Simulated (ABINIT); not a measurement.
## Run report: Mg, positron calculation (part 1 of 2)

The run: positron calculation of Mg (P6₃/mmc, 4 atoms in the cell). Method and program: Kohn-Sham DFT of a periodic cell, PBE, JTH PAW PBE v2.0, no spin polarisation (ABINIT 10.8.3).

The structure derives from a Materials Project entry.

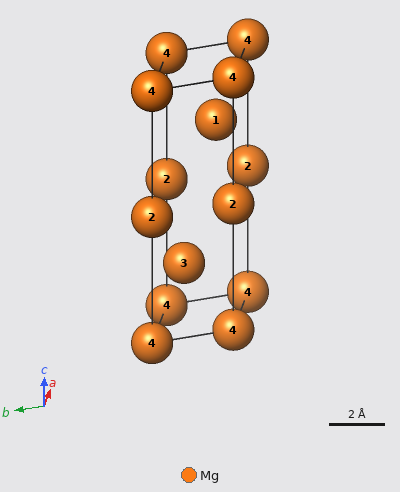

Figure 1. The structure (spheres-only view of the cell of the calculation, seen at an oblique angle; atoms are numbered from 1 in the order of the input). An atom can appear more than once, as a periodic image.

The input:
```
ndtset 2

pp_dirpath "./"
pseudos "Mg.GGA_PBE-JTH.xml"

acell 3.1768261656 3.1768261656 10.31886201 Angstrom
rprim
     1.0000000000     0.0000000000     0.0000000000
    -0.5000000000     0.8660254038     0.0000000000
     0.0000000000     0.0000000000     1.0000000000
ntypat 1
znucl 12
natom 4
typat 1 1 1 1
xred
            2/3            1/3            3/4
            0.0            0.0            1/2
            1/3            2/3            1/4
            0.0            0.0            0.0

ecut 14.0
pawecutdg 28.0

ixc 11

nstep 80

iomode 3
prteig 0
prtebands 0
prtwf 0

kptopt1 1
ngkpt1 7 7 2
nshiftk1 1
shiftk1 0.0 0.0 0.0
nband1 24
occopt1 6
tsmear1 0.136 eV
tolvrs1 1.0e-10
prtden1 1

positron2 1
ixcpositron2 11
getden2 1
kptopt2 0
nkpt2 1
kpt2 0.0 0.0 0.0
nband2 1
occopt2 2
occ2 1.0
posocc2 1.0
toldfe2 1.0e-7
nline2 10
nnsclo2 2
optforces2 0
optstress2 0
prtden2 0
```

Command:
```bash
abinit run.abi > log 2>&1
```

What the program printed:
```
.Version 10.8.3 of ABINIT
 DATASET    1 : space group P6_3/m m c (#194); Bravais hP (primitive hexag.)
================================================================================
 Values of the parameters that define the memory need for DATASET  1.
     intxc =       0    ionmov =       0      iscf =      17    lmnmax =       8
     lnmax =       4     mgfft =      72  mpssoang =       2    mqgrid =    4645
     natom =       4  nloc_mem =       2    nspden =       1   nspinor =       1
    nsppol =       1      nsym =      24    n1xccc =       1    ntypat =       1
    occopt =       6   xclevel =       2
       mpw =        1538          nfft =       41472          nkpt =          16
 PAW method is used; the additional fine FFT grid is defined by:
   mgfftf=        96    nfftf =     86400
================================================================================
================================================================================

 DATASET    2 : space group P6_3/m m c (#194); Bravais hP (primitive hexag.)
================================================================================
 Values of the parameters that define the memory need for DATASET  2.
     intxc =       0    ionmov =       0      iscf =      17    lmnmax =       8
     lnmax =       4     mgfft =      72  mpssoang =       2    mqgrid =    4645
     natom =       4  nloc_mem =       2    nspden =       1   nspinor =       1
    nsppol =       1      nsym =      24    n1xccc =       1    ntypat =       1
    occopt =       2   xclevel =       2
       mpw =         755          nfft =       41472          nkpt =           1
 PAW method is used; the additional fine FFT grid is defined by:
   mgfftf=        96    nfftf =     86400
================================================================================
================================================================================

--------------------------------------------------------------------------------
------------- Echo of variables that govern the present computation ------------
--------------------------------------------------------------------------------
 -outvars: echo values of preprocessed input variables --------
            acell      6.0033314026E+00  6.0033314026E+00  1.9499823130E+01 Bohr
              amu      2.43050000E+01
             ecut      1.40000000E+01 Hartree
           getden1          0
           getden2          1
              ixc          11
      ixcpositron1          1
      ixcpositron2         11
           jdtset        1    2
           kptopt1          1
           kptopt2          0
         kptrlatt        7    0    0      0    7    0      0    0    2
          kptrlen1     3.89996463E+01
          kptrlen2     3.00000000E+01
            natom           4
            nband1         24
            nband2          1
           ndtset           2
            ngfft          24      24      72
          ngfftdg          30      30      96
             nkpt1         16
             nkpt2          1
            nline1          4
            nline2         10
           nnsclo1          0
           nnsclo2          2
            nstep          80
             nsym          24
           ntypat           1
           occopt1          6
           occopt2          2
        optforces1          2
        optforces2          0
        optstress1          1
        optstress2          0
        pawecutdg      2.80000000E+01 Hartree
         positron1          0
         positron2          1
           prtden1          1
           prtden2          0
        prtebands           0
           prteig           0
            prtwf           0
            rprim      1.0000000000E+00  0.0000000000E+00  0.0000000000E+00
                      -5.0000000000E-01  8.6602540380E-01  0.0000000000E+00
                       0.0000000000E+00  0.0000000000E+00  1.0000000000E+00
           shiftk1     0.00000000E+00  0.00000000E+00  0.00000000E+00
           shiftk2     5.00000000E-01  5.00000000E-01  5.00000000E-01
          spgroup         194
           toldfe1     0.00000000E+00 Hartree
           toldfe2     1.00000000E-07 Hartree
           tolvrs1     1.00000000E-10
           tolvrs2     0.00000000E+00
           tsmear1     4.99790782E-03 Hartree
           tsmear2     1.00000000E-02 Hartree
            typat      1  1  1  1
           useylm           1
           xangst      1.5884130828E+00  9.1707072096E-01  7.7391465075E+00
                       0.0000000000E+00  0.0000000000E+00  5.1594310050E+00
                       2.7423411134E-16  1.8341414419E+00  2.5797155025E+00
                       0.0000000000E+00  0.0000000000E+00  0.0000000000E+00
            xcart      3.0016657013E+00  1.7330125007E+00  1.4624867347E+01
                       0.0000000000E+00  0.0000000000E+00  9.7499115650E+00
                       5.1822736482E-16  3.4660250014E+00  4.8749557825E+00
                       0.0000000000E+00  0.0000000000E+00  0.0000000000E+00
             xred      6.6666666667E-01  3.3333333333E-01  7.5000000000E-01
                       0.0000000000E+00  0.0000000000E+00  5.0000000000E-01
                       3.3333333333E-01  6.6666666667E-01  2.5000000000E-01
                       0.0000000000E+00  0.0000000000E+00  0.0000000000E+00
            znucl       12.00000

================================================================================

 chkinp: Checking input parameters for consistency, jdtset=   1.

 chkinp: Checking input parameters for consistency, jdtset=   2.

================================================================================
== DATASET  1 ==================================================================

--- !DatasetInfo
iteration_state: {dtset: 1, }
dimensions: {natom: 4, nkpt: 16, mband: 24, nsppol: 1, nspinor: 1, nspden: 1, mpw: 1538, }
cutoff_energies: {ecut:  14.0, pawecutdg:  28.0, }
electrons: {nelect:   4.00000000E+01, charge:   0.00000000E+00, occopt:   6.00000000E+00, tsmear:   4.99790782E-03, }
meta: {optdriver: 0, ionmov: 0, optcell: 0, iscf: 17, paral_kgb: 0, }
...

 Exchange-correlation functional for the present dataset will be:
  GGA: Perdew-Burke-Ernzerhof functional - ixc=11
  J.P.Perdew, K.Burke, M.Ernzerhof, PRL 77, 3865 (1996)

 Real(R)+Recip(G) space primitive vectors, cartesian coordinates (Bohr,Bohr^-1):
 R(1)=  6.0033314  0.0000000  0.0000000  G(1)=  0.1665742  0.0961716  0.0000000
 R(2)= -3.0016657  5.1990375  0.0000000  G(2)=  0.0000000  0.1923433  0.0000000
 R(3)=  0.0000000  0.0000000 19.4998231  G(3)=  0.0000000  0.0000000  0.0512825
 Unit cell volume ucvol=  6.0861961E+02 bohr^3
 Angles (23,13,12)=  9.00000000E+01  9.00000000E+01  1.20000000E+02 degrees

 Coarse grid specifications (used for wave-functions):

 getcut: wavevector=  0.0000  0.0000  0.0000  ngfft=  24  24  72
         ecut(hartree)=     14.000   => boxcut(ratio)=   2.19216

 Fine grid specifications (used for densities):

 getcut: wavevector=  0.0000  0.0000  0.0000  ngfft=  30  30  96
         ecut(hartree)=     28.000   => boxcut(ratio)=   2.06679

--- Pseudopotential description ------------------------------------------------
- pspini: atom type   1  psp file is ./Mg.GGA_PBE-JTH.xml
 Pseudopotential format is: paw10
 basis_size (lnmax)=  4 (lmn_size=  8), orbitals=   0   0   1   1
 Spheres core radius: rc_sph= 1.90157919
 Shapefunction is SIN type: shapef(r)=[sin(pi*r/rshp)/(pi*r/rshp)]**2
 Radius for shape functions =  1.70710089
 Compensation charge density is not taken into account in XC energy/potential

   1.85598894E+03                                ecore*ucvol(ha*bohr**3)
--------------------------------------------------------------------------------

================================================================================

--- !BeginCycle
iteration_state: {dtset: 1, }
solver: {iscf: 17, nstep: 80, nline: 4, wfoptalg: 10, }
tolerances: {tolvrs: 1.00E-10, }
...

     iter   Etot(hartree)      deltaE(h)  residm     nres2
 ETOT  1  -252.10830494881    -2.521E+02 8.016E+00 8.784E-01
 ETOT  2  -254.29080391111    -2.182E+00 2.090E-02 8.045E-02
 ETOT  3  -254.29235832652    -1.554E-03 4.848E-03 2.349E-02
 ETOT  4  -254.29262407167    -2.657E-04 3.473E-04 2.115E-04
 ETOT  5  -254.29262505917    -9.875E-07 1.061E-04 7.049E-05
 ETOT  6  -254.29262526007    -2.009E-07 6.952E-05 1.333E-05
 ETOT  7  -254.29262525294     7.129E-09 1.803E-05 6.177E-07
 ETOT  8  -254.29262525590    -2.965E-09 1.635E-05 7.743E-08
 ETOT  9  -254.29262525572     1.790E-10 4.674E-06 5.482E-09
 ETOT 10  -254.29262525624    -5.142E-10 4.392E-06 3.777E-10
 ETOT 11  -254.29262525638    -1.481E-10 2.727E-06 1.143E-10
 ETOT 12  -254.29262525639    -9.663E-12 1.826E-06 2.650E-12

 At SCF step   12       nres2   =  2.65E-12 < tolvrs=  1.00E-10 =>converged.

 Cartesian components of stress tensor (hartree/bohr^3)
  sigma(1 1)=  2.62065031E-05  sigma(3 2)=  0.00000000E+00
  sigma(2 2)=  2.62065029E-05  sigma(3 1)=  0.00000000E+00
  sigma(3 3)= -6.67843758E-05  sigma(2 1)=  0.00000000E+00

--- !ResultsGS
iteration_state: {dtset: 1, }
comment   : Summary of ground state results
lattice_vectors:
- [  6.0033314,   0.0000000,   0.0000000, ]
- [ -3.0016657,   5.1990375,   0.0000000, ]
- [  0.0000000,   0.0000000,  19.4998231, ]
lattice_lengths: [   6.00333,    6.00333,   19.49982, ]
lattice_angles: [ 90.000,  90.000, 120.000, ] # degrees, (23, 13, 12)
lattice_volume:   6.0861961E+02
convergence: {deltae: -9.663E-12, res2:  2.650E-12, residm:  1.826E-06, diffor: null, }
etotal    :  -2.54292625E+02
entropy   :   0.00000000E+00
fermie    :   1.61157902E-01
cartesian_stress_tensor: # hartree/bohr^3
- [  2.62065031E-05,   0.00000000E+00,   0.00000000E+00, ]
- [  0.00000000E+00,   2.62065029E-05,   0.00000000E+00, ]
- [  0.00000000E+00,   0.00000000E+00,  -6.67843758E-05, ]
pressure_GPa:   1.4094E-01
xred      :
- [  6.6667E-01,   3.3333E-01,   7.5000E-01, Mg]
- [  0.0000E+00,   0.0000E+00,   5.0000E-01, Mg]
- [  3.3333E-01,   6.6667E-01,   2.5000E-01, Mg]
- [  0.0000E+00,   0.0000E+00,   0.0000E+00, Mg]
cartesian_forces: # hartree/bohr
- [  2.52295407E-29,  -1.13293305E-29,   8.09095447E-32, ]
- [  2.80328230E-30,   1.61847579E-30,  -2.69698482E-32, ]
- [ -3.08361053E-29,   8.09237894E-30,  -2.69698482E-32, ]
- [  2.80328230E-30,   1.61847579E-30,  -2.69698482E-32, ]
force_length_stats: {min:   3.23706393E-30, max:   3.18802872E-29, mean:   1.65027650E-29, }
...

 Integrated electronic density in atomic spheres:
 ------------------------------------------------
 Atom  Sphere_radius  Integrated_density
    1        1.90158          8.22328017
    2        1.90158          8.22287515
    3        1.90158          8.22328017
    4        1.90158          8.22287515

================================================================================

 ----iterations are completed or convergence reached----

 Mean square residual over all n,k,spin=   85.944E-10; max=  18.260E-07
 reduced coordinates (array xred) for    4 atoms
       0.666666666667      0.333333333333      0.750000000000
       0.000000000000      0.000000000000      0.500000000000
       0.333333333333      0.666666666667      0.250000000000
       0.000000000000      0.000000000000      0.000000000000
 rms dE/dt=  8.9053E-29; max dE/dt=  2.0195E-28; dE/dt below (all hartree)
    1      -0.000000000000      0.000000000000     -0.000000000000
    2       0.000000000000      0.000000000000      0.000000000000
    3       0.000000000000     -0.000000000000      0.000000000000
    4       0.000000000000      0.000000000000      0.000000000000

 cartesian coordinates (angstrom) at end:
    1      1.58841308280000     0.91707072095538     7.73914650750000
    2      0.00000000000000     0.00000000000000     5.15943100500000
    3      0.00000000000000     1.83414144191076     2.57971550250000
    4      0.00000000000000     0.00000000000000     0.00000000000000
```

Run time: a run of the ABINIT calculation behind this (4 atoms in its input) needed 22 s of wall time on one thread of Arm Neoverse V1. The host was shared, so the time is rough.
